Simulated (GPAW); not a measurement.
System: CuO, space group Cccm (No. 66).

Starting cell:
```cif
data_structure
_symmetry_space_group_name_H-M 'P 1'
_symmetry_Int_Tables_number 1
_cell_length_a 2.9329
_cell_length_b 2.9329
_cell_length_c 5.1559
_cell_angle_alpha 90.000
_cell_angle_beta 90.000
_cell_angle_gamma 94.493
_cell_volume 44.21
loop_
_atom_site_label
_atom_site_type_symbol
_atom_site_fract_x
_atom_site_fract_y
_atom_site_fract_z
_atom_site_occupancy
Cu1 Cu 0.50000 0.00000 0.50000 1
Cu2 Cu 0.00000 0.50000 0.00000 1
O1 O 0.50000 0.50000 0.75000 1
O2 O 0.50000 0.50000 0.25000 1
```

Calculation (GPAW 26.7.0): PAW DFT in plane waves, on a grid or in atomic orbitals, no spin polarisation; energies at scaled volumes of the given cell, shape and fractions fixed, counted from the fit's minimum, third-order Birch-Murnaghan fit. Level: vdW-DF-cx.

```json
{"setting": "k mesh", "value": "6×6×3"}
{"setting": "occupations", "value": "Fermi–Dirac"}
{"setting": "smearing width", "value": "0.05 eV"}
{"setting": "potentials", "value": "GPAW PAW data sets (gpaw data 1.2.1)"}
{"setting": "wave cutoff", "value": "800 eV"}
{"setting": "program settings", "value": "basis pw"}
```

What does the calculation give for the energy against volume? The volume takes the values 10.39, 10.61, 10.83, 11.05, 11.27, 11.50, 11.72 Å³/atom.

A third-order Birch–Murnaghan fit gives V0 = 11.11 Å³/atom, B0 = 159 GPa and B′ = 4.8. The energy is 26.34 meV/atom at volume 10.39 Å³/atom and 14.91 meV/atom at 11.72 Å³/atom; the lowest computed point is at volume 11.05 Å³/atom (0.14 meV/atom).

```
volume (Å³/atom)  energy (meV/atom)
           10.39              26.34
           10.61              12.15
           10.83               3.59
           11.05               0.14
           11.27               1.18
           11.50               6.27
           11.72              14.91
```

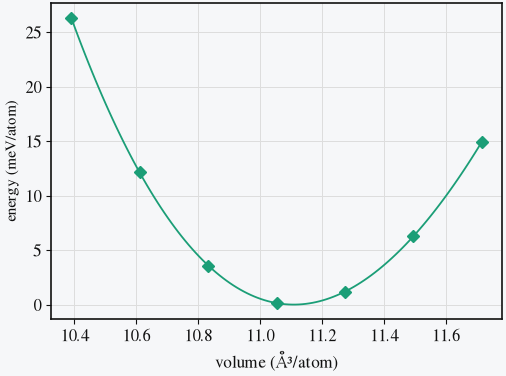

Caveats: coarse k mesh; shape and atomic fractions are frozen while scaling, which makes layered, chain and framework solids too stiff.

The vdW-DF-cx equation of state behind this (4 atoms in its input) took 6.7 min (wall time) on one thread of Arm Neoverse V1. The host was shared with other jobs, which can slow a run.
